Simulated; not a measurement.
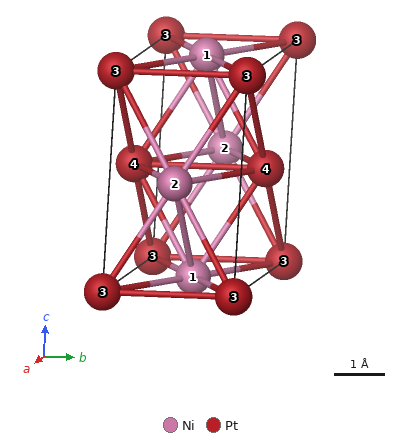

Fig. 1: The structure as given in the input (ball-and-stick view of the cell of the calculation, seen slightly off an axis; atoms are numbered from 1 in the order of the input). Near neighbours in the crystal (not all of them lie inside the picture): Ni has 4 Ni at 2.71 Å and 8 Pt at 2.62 Å; Pt has 8 Ni at 2.62 Å and 4 Pt at 2.71 Å.

# NiPt: single-point calculation (part 1 of 2)

- system: NiPt (P4/mmm, 4 atoms in the cell)
- method: DFT, LDA, PAW with the program's default frozen-core files, scalar-relativistic, spin-polarised

The structure derives from a Materials Project entry. It belongs to a series of runs on one base structure; here: moments start +-++, PAW files. Figures and captions count atoms from 1; the log counts them from 0 in places.

### Input file
```yaml
crystal:
  lattice:
    - [0.0, 2.7099397941, 3.57832]
    - [2.7099397941, 0.0, 0.0]
    - [0.0, 2.7099397941, -3.57832]
  atoms:
    - { symbol: Ni, position: [0.5, 0.5, 0.0], spin: 0.5 }
    - { symbol: Ni, position: [0.0, 0.5, 0.5], spin: -0.5 }
    - { symbol: Pt, position: [0.0, 0.0, 0.0], spin: 0.2 }
    - { symbol: Pt, position: [0.5, 0.0, 0.5], spin: 0.2 }
magnetization:
  spin_polarized: true
kpoints:
  mp_grid: { grid: [6, 10, 6] }
scf:
  occupations: { method: fermi_dirac, width: 0.1 }
  lower_state_search: "off"
hamiltonian:
  xc: lda
  pseudopotentials: { kind: paw }
output:
  forces: true
  stress: true
  eigenvalues: true
  populations: true
  write_density: true
  write_potential: true
  elf: true
  volumetric_format: npy
```

Run on 2 threads of Arm Neoverse V2, 24 GiB of memory available, shared host.

Launched with:
```bash
dft run input.yaml --threads 2 --pin off --max-ram 6144MiB --backend cpu --events-out ev --progress --plain --runs-dir out
```

### Output
```
Engine: dft, aarch64-unknown-linux-gnu
Pseudopotentials: kind: paw
Pseudopotential: Ni, paw, valence charge 18, recommended cutoff 420 eV (normal), Ni.paw
Pseudopotential: Pt, paw, valence charge 18, recommended cutoff 420 eV (normal), Pt.paw
Functional definition: SPW92
  exchange = slater_x
  correlation = pw_c
Crystal: 4 atoms, lattice volume = 52.557 Å³
Basis set: ecut = 420 eV, 1031 PW (Γ)
Bands: 45, of which v1, the nominal top of the filled ones, is band 36 counted from 1 (35 counted from 0)
Symmetry: 8 space group operations
Space group: Cmmm (ITA 65), of the structure as read, at distance tolerance 3.7e-5 Å
Magnetic group: BNS 65.481 (UNI 579), of the structure as read, at distance tolerance 3.7e-5 Å
k-points: 78 of 360
Non-local potential: Ni, projectors of the file, l = 0: 3, l = 1: 2, l = 2: 3, l = 3: 1
Non-local potential: Pt, projectors of the file, l = 0: 3, l = 1: 2, l = 2: 2, l = 3: 1
PAW form: soft (Blöchl's): semilocal exchange-correlation on the pseudo side does not see the compensation charge
PAW frozen core: Ni, regenerated for the run's functional, and the local potential with it (the file was generated under x = pbe(κ = 0.804, μ = 0.2195149727645171), c = pbe(β = 0.06672455060314922))
PAW frozen core: Pt, regenerated for the run's functional, and the local potential with it (the file was generated under x = pbe(κ = 0.804, μ = 0.2195149727645171), c = pbe(β = 0.06672455060314922))
PAW one-centre angular grid: Ni, 590 points (default); XC on 64 Gauss nodes
PAW one-centre angular grid: Pt, 590 points (default); XC on 64 Gauss nodes
Initial density: superposition of atomic densities (chi_scale 0.1, normalization cell)
Starting moments: Σ|m| = 1.4 μB on 4 of 4 sites
Initial wavefunctions: pseudopotential atomic-orbital guess
Functional: x = slater, c = lda
SCF iter   1: F=—  HF=-36043.274687 eV  |F-HF|=—  |Δ(HF+E_count)|=         —  Δρ=1.50e-1 (↑1.50e-1 ↓1.43e-1)  dr2=5.19e1  dr2_m=6.29e-1  M=0.234 μB ∫|m|=0.385 μB  β_m=0.30  ethr=3.10e-3  ⟨swp⟩=5.3  Hψ=22412  notcnv=0  defer=102
preconditioner: auto → Kerker (q_TF=auto, 2.875 Å⁻¹)  [metal: Δε(μ)=0.002 eV  Ē_g=9.824 eV  σ=0.100 eV  W_gap=0.01  n_scr=18 (ndim 8)  ℏωp=32.4 eV  f_vac=0.000  D(μ)=5.81/eV (n_scr^D=76)]
spin=Collinear: Kerker preconditioning applied to the charge; magnetization (m = ρ↑ − ρ↓) channel mixes plain (no charge-response kernel on spin).
SCF iter   2: F=—  HF=-36038.470753 eV  |F-HF|=—  |Δ(HF+E_count)|=    4.80e0  Δρ=7.16e-2 (↑6.84e-2 ↓7.16e-2)  dr2=4.91e0  dr2_m=4.02e-2  M=0.150 μB ∫|m|=0.653 μB  β_m=0.30  ethr=3.10e-3  ⟨swp⟩=3.0  Hψ=15821  notcnv=0  defer=283
SCF iter   3: F=—  HF=-36037.490955 eV  |F-HF|=—  |Δ(HF+E_count)|=   9.80e-1  Δρ=3.80e-2 (↑3.80e-2 ↓3.24e-2)  dr2=3.48e0  dr2_m=1.03e-1  M=0.160 μB ∫|m|=0.464 μB  β_m=0.30  ethr=3.10e-3  ⟨swp⟩=2.2  Hψ=14480  notcnv=0  defer=250
SCF iter   4: F=—  HF=-36037.033929 eV  |F-HF|=—  |Δ(HF+E_count)|=   4.57e-1  Δρ=2.11e-2 (↑1.48e-2 ↓2.11e-2)  dr2=4.17e-1  dr2_m=1.16e-2  M=0.145 μB ∫|m|=0.588 μB  β_m=0.30  ethr=3.10e-3  ⟨swp⟩=2.1  Hψ=10443  notcnv=0  defer=255
SCF iter   5: F=—  HF=-36037.061044 eV  |F-HF|=—  |Δ(HF+E_count)|=   2.71e-2  Δρ=1.88e-2 (↑1.20e-2 ↓1.88e-2)  dr2=4.26e-1  dr2_m=2.40e-2  M=0.107 μB ∫|m|=0.484 μB  β_m=0.30  ethr=5.80e-4  ⟨swp⟩=2.2  Hψ=10638  notcnv=0  defer=263
SCF iter   6: F=—  HF=-36037.054086 eV  |F-HF|=—  |Δ(HF+E_count)|=   6.96e-3  Δρ=1.67e-2 (↑1.67e-2 ↓7.44e-3)  dr2=2.80e-1  dr2_m=1.80e-2  M=0.138 μB ∫|m|=0.461 μB  β_m=0.30  ethr=5.80e-4  ⟨swp⟩=2.0  Hψ=7760  notcnv=0  defer=262
SCF iter   7: F=—  HF=-36037.031933 eV  |F-HF|=—  |Δ(HF+E_count)|=   2.22e-2  Δρ=4.27e-3 (↑3.54e-3 ↓4.27e-3)  dr2=2.60e-3  dr2_m=6.56e-3  M=0.125 μB ∫|m|=0.468 μB  β_m=1.00  ethr=3.89e-4  ⟨swp⟩=2.0  Hψ=7547  notcnv=0  defer=262
SCF iter   8: F=—  HF=-36037.032133 eV  |F-HF|=—  |Δ(HF+E_count)|=   2.01e-4  Δρ=1.43e-3 (↑1.42e-3 ↓1.43e-3)  dr2=5.45e-4  dr2_m=7.87e-4  M=0.112 μB ∫|m|=0.436 μB  β_m=0.30  ethr=3.61e-6  ⟨swp⟩=2.0  Hψ=9241  notcnv=0  defer=262
SCF iter   9: F=—  HF=-36037.033140 eV  |F-HF|=—  |Δ(HF+E_count)|=   1.01e-3  Δρ=2.09e-3 (↑1.95e-3 ↓2.09e-3)  dr2=1.51e-3  dr2_m=1.54e-3  M=0.112 μB ∫|m|=0.417 μB  β_m=0.30  ethr=7.57e-7  ⟨swp⟩=2.0  Hψ=12302  notcnv=0  defer=262
Mixer restart at iter 9: flushing history
spin-set hold released at iteration 9 (site moments contracting): the magnetisation degrees of freedom join the quasi-Newton model from the next iteration; the mixer history was flushed
SCF iter  10: F=—  HF=-36037.033568 eV  |F-HF|=—  |Δ(HF+E_count)|=   4.28e-4  Δρ=2.33e-3 (↑2.33e-3 ↓1.53e-3)  dr2=3.86e-4  dr2_m=1.76e-3  M=0.114 μB ∫|m|=0.403 μB  β_m=0.65  ethr=7.57e-7  ⟨swp⟩=2.0  Hψ=8264  notcnv=0  defer=262
SCF iter  11: F=—  HF=-36037.034811 eV  |F-HF|=—  |Δ(HF+E_count)|=   1.24e-3  Δρ=5.58e-3 (↑1.07e-3 ↓5.58e-3)  dr2=1.95e-2  dr2_m=2.81e-3  M=0.109 μB ∫|m|=0.367 μB  β_m=0.60  ethr=5.36e-7  ⟨swp⟩=2.0  Hψ=12499  notcnv=0  defer=262  recentre
SCF iter  12: F=—  HF=-36037.034867 eV  |F-HF|=—  |Δ(HF+E_count)|=   5.63e-5  Δρ=4.59e-3 (↑4.59e-3 ↓1.29e-3)  dr2=1.07e-2  dr2_m=2.63e-3  M=0.121 μB ∫|m|=0.357 μB  β_m=0.15  ethr=5.36e-7  ⟨swp⟩=2.0  Hψ=12604  notcnv=0  defer=262
SCF iter  13: F=—  HF=-36037.034880 eV  |F-HF|=—  |Δ(HF+E_count)|=   1.24e-5  Δρ=2.51e-3 (↑1.92e-3 ↓2.51e-3)  dr2=9.57e-4  dr2_m=2.11e-3  M=0.122 μB ∫|m|=0.328 μB  β_m=0.21  ethr=5.36e-7  ⟨swp⟩=2.0  Hψ=12716  notcnv=0  defer=262
SCF iter  14: F=—  HF=-36037.035541 eV  |F-HF|=—  |Δ(HF+E_count)|=   6.61e-4  Δρ=1.16e-3 (↑1.16e-3 ↓1.12e-3)  dr2=6.04e-5  dr2_m=6.01e-4  M=0.139 μB ∫|m|=0.257 μB  β_m=0.48  ethr=5.36e-7  ⟨swp⟩=2.1  Hψ=11043  notcnv=0  defer=262
SCF iter  15: F=—  HF=-36037.036670 eV  |F-HF|=—  |Δ(HF+E_count)|=   1.13e-3  Δρ=6.72e-4 (↑6.72e-4 ↓4.89e-4)  dr2=5.22e-5  dr2_m=1.36e-4  M=0.180 μB ∫|m|=0.188 μB  β_m=0.75  ethr=8.39e-8  ⟨swp⟩=3.0  Hψ=13951  notcnv=0  defer=262
SCF iter  16: F=—  HF=-36037.036793 eV  |F-HF|=—  |Δ(HF+E_count)|=   1.23e-4  Δρ=6.81e-4 (↑6.81e-4 ↓4.84e-4)  dr2=5.10e-5  dr2_m=1.52e-4  M=0.207 μB ∫|m|=0.217 μB  β_m=0.87  ethr=7.24e-8  ⟨swp⟩=2.0  Hψ=12393  notcnv=0  defer=262
SCF iter  17: F=—  HF=-36037.036850 eV  |F-HF|=—  |Δ(HF+E_count)|=   5.70e-5  Δρ=7.63e-4 (↑7.63e-4 ↓7.24e-4)  dr2=2.61e-4  dr2_m=2.00e-4  M=0.229 μB ∫|m|=0.240 μB  β_m=0.94  ethr=7.08e-8  ⟨swp⟩=2.1  Hψ=8647  notcnv=0  defer=262
SCF iter  18: F=—  HF=-36037.037150 eV  |F-HF|=—  |Δ(HF+E_count)|=   2.99e-4  Δρ=1.71e-3 (↑6.19e-4 ↓1.71e-3)  dr2=1.28e-3  dr2_m=4.44e-4  M=0.307 μB ∫|m|=0.321 μB  β_m=0.97  ethr=7.08e-8  ⟨swp⟩=2.1  Hψ=11276  notcnv=0  defer=262  recentre
SCF iter  19: F=—  HF=-36037.036901 eV  |F-HF|=—  |Δ(HF+E_count)|=   2.49e-4  Δρ=8.88e-4 (↑8.88e-4 ↓5.34e-4)  dr2=5.88e-5  dr2_m=2.36e-4  M=0.250 μB ∫|m|=0.262 μB  β_m=0.62  ethr=7.08e-8  ⟨swp⟩=2.1  Hψ=12593  notcnv=0  defer=262
SCF iter  20: F=—  HF=-36037.036759 eV  |F-HF|=—  |Δ(HF+E_count)|=   1.43e-4  Δρ=6.12e-4 (↑6.12e-4 ↓5.28e-4)  dr2=6.29e-5  dr2_m=1.41e-4  M=0.193 μB ∫|m|=0.202 μB  β_m=0.70  ethr=7.08e-8  ⟨swp⟩=2.0  Hψ=10765  notcnv=0  defer=262
SCF iter  21: F=—  HF=-36037.036632 eV  |F-HF|=—  |Δ(HF+E_count)|=   1.26e-4  Δρ=4.66e-4 (↑2.94e-4 ↓4.66e-4)  dr2=7.79e-5  dr2_m=5.37e-5  M=0.117 μB ∫|m|=0.123 μB  β_m=1.00  ethr=7.08e-8  ⟨swp⟩=2.0  Hψ=11972  notcnv=0  defer=262
SCF iter  22: F=—  HF=-36037.036563 eV  |F-HF|=—  |Δ(HF+E_count)|=   6.94e-5  Δρ=2.35e-4 (↑1.12e-4 ↓2.35e-4)  dr2=4.35e-5  dr2_m=5.85e-6  M=0.038 μB ∫|m|=0.039 μB  β_m=1.00  ethr=7.08e-8  ⟨swp⟩=2.0  Hψ=11986  notcnv=0  defer=262
SCF iter  23: F=—  HF=-36037.036554 eV  |F-HF|=—  |Δ(HF+E_count)|=   9.05e-6  Δρ=1.14e-4 (↑6.05e-5 ↓1.14e-4)  dr2=1.30e-5  dr2_m=6.27e-7  M=0.013 μB ∫|m|=0.013 μB  β_m=1.00  ethr=6.05e-8  ⟨swp⟩=2.0  Hψ=8564  notcnv=0  defer=262
SCF iter  24: F=—  HF=-36037.036552 eV  |F-HF|=—  |Δ(HF+E_count)|=   1.71e-6  Δρ=5.43e-5 (↑2.82e-5 ↓5.43e-5)  dr2=2.94e-6  dr2_m=1.06e-7  M=0.004 μB ∫|m|=0.005 μB  β_m=0.98  ethr=1.80e-8  ⟨swp⟩=1.5  Hψ=7343  notcnv=0  defer=262
SCF iter  25: F=—  HF=-36037.036552 eV  |F-HF|=—  |Δ(HF+E_count)|=   2.82e-7  Δρ=1.59e-5 (↑1.59e-5 ↓1.29e-5)  dr2=3.64e-7  dr2_m=2.38e-9  M=-0.000 μB ∫|m|=0.000 μB  β_m=0.99  ethr=4.08e-9  ⟨swp⟩=1.5  Hψ=7858  notcnv=0  defer=262
iter 26 did not close the SCF: its close was put off for a magnetic moment that had not settled (scf_convergence_deferred on its scf_iter line)
SCF iter  26: F=-36037.036552 eV  HF=-36037.036552 eV  |F-HF|=8.25e-8  |Δ(HF+E_count)|=   1.24e-8  Δρ=6.85e-6 (↑6.85e-6 ↓6.76e-6)  dr2=8.53e-8  dr2_m=1.76e-9  M=-0.001 μB ∫|m|=0.001 μB  β_m=0.99  ethr=1.39e-10  ⟨swp⟩=11.8  Hψ=46716  notcnv=0
iter 27 did not close the SCF: its close was put off for a magnetic moment that had not settled (scf_convergence_deferred on its scf_iter line)
SCF iter  27: F=-36037.036552 eV  HF=-36037.036552 eV  |F-HF|=1.54e-9  |Δ(HF+E_count)|=   5.81e-9  Δρ=1.40e-6 (↑1.40e-6 ↓1.06e-6)  dr2=1.59e-9  dr2_m=2.28e-10  M=-0.000 μB ∫|m|=0.000 μB  β_m=0.95  ethr=1.19e-10  ⟨swp⟩=5.0  Hψ=37369  notcnv=0
SCF iter  28: F=-36037.036552 eV  HF=-36037.036552 eV  |F-HF|=2.26e-9  |Δ(HF+E_count)|=  2.69e-10  Δρ=1.28e-6 (↑1.28e-6 ↓9.52e-7)  dr2=2.28e-9  dr2_m=3.89e-11  M=-0.000 μB ∫|m|=0.000 μB  ethr=2.21e-12  ⟨swp⟩=4.5  Hψ=33280  notcnv=0
WARN: the starting moments were not kept: the SCF closed with an absolute magnetisation of 7.4e-5 μB, where they sum to 1.4 μB in size (4 sites). That is at most 0.1 of that sum. Measured as dr2_m measures the in/out step, that magnetisation stands 4.6e-9 eV from none, at or under the dr2_threshold of 1.0e-7 eV: it is no larger than a step whose dr2_m would equal this threshold. The system may hold no moment; this SCF shows only that its start led to no more than that. To try another start: raise the starting moments (crystal.atoms[].spin, magnetization.per_species, magnetization.initial_magnetization, or on a non-collinear deck that types none of these the spinor_matrix: blocks that start its atoms; where the total moment is fixed, keep their sum and leave initial_magnetization as it is; typed ones take the place of any that the run laid by itself, positive ones on a crystal's lanthanoids without a Hubbard term where scf.initial_density.shell_occupations: [] is typed) or, if the notice of its spin-set hold's release reads "site moments contracting" or "site moments show no strong build", lengthen the hold (scf.mixing.spin_hold: { on: { confirm: 4 } }). Each may lead to a state that holds a moment. A second SCF, from the converged charge density, with the starting moments and any scf.initial_density.shell_occupations laid on it anew, would have followed, and was not run: the deck does not ask for one (magnetization.retry_lost_moments is false, the default). To let it run, set magnetization.retry_lost_moments: true and run the deck again, where that key's refused combinations let it; where memory then withholds it, that run's warning says so.
The SCF converged. Along the directions that its mixing steps explored, a Ritz value of the dielectric operator 1 − χ₀K read negative at each of the last 4 readings (its real part and the size of its imaginary part sum to between -0.079 and -0.077).
SCF 1 converged in 28 iterations: F = -36037.036552 eV  dr2 = 2.28e-9
  greatest PAW one-centre occupation: 1.002 electrons in one spin orbital (limit 2), on the Ni atom at site 0 (counted from 0), in its partial waves of l = 1
```

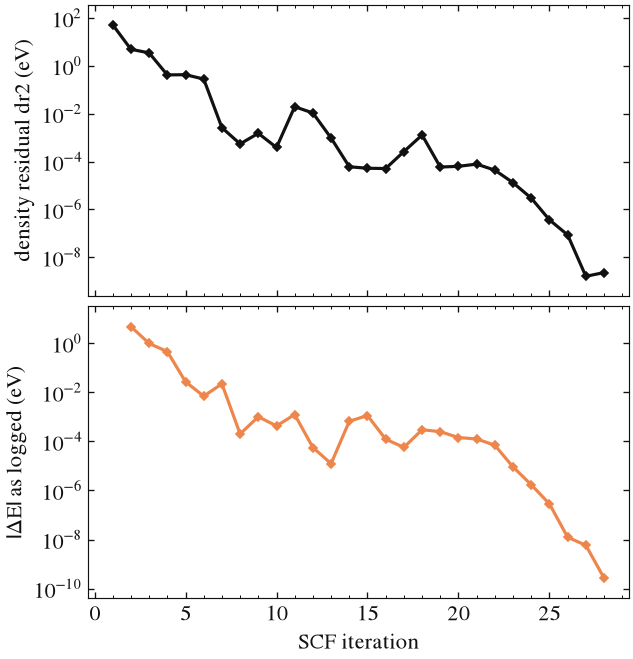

Fig. 2: Convergence of the self-consistent field: density residual dr2 and size of the energy change against the SCF iteration. The residual falls unevenly and jumps up by a factor of two or more 4 times on the way down.

Timing: the run behind this (4 atoms in its input) took 31 s of wall time on 2 threads of Arm Neoverse V2. The machine was shared, so the time is rough. The program was a development build.
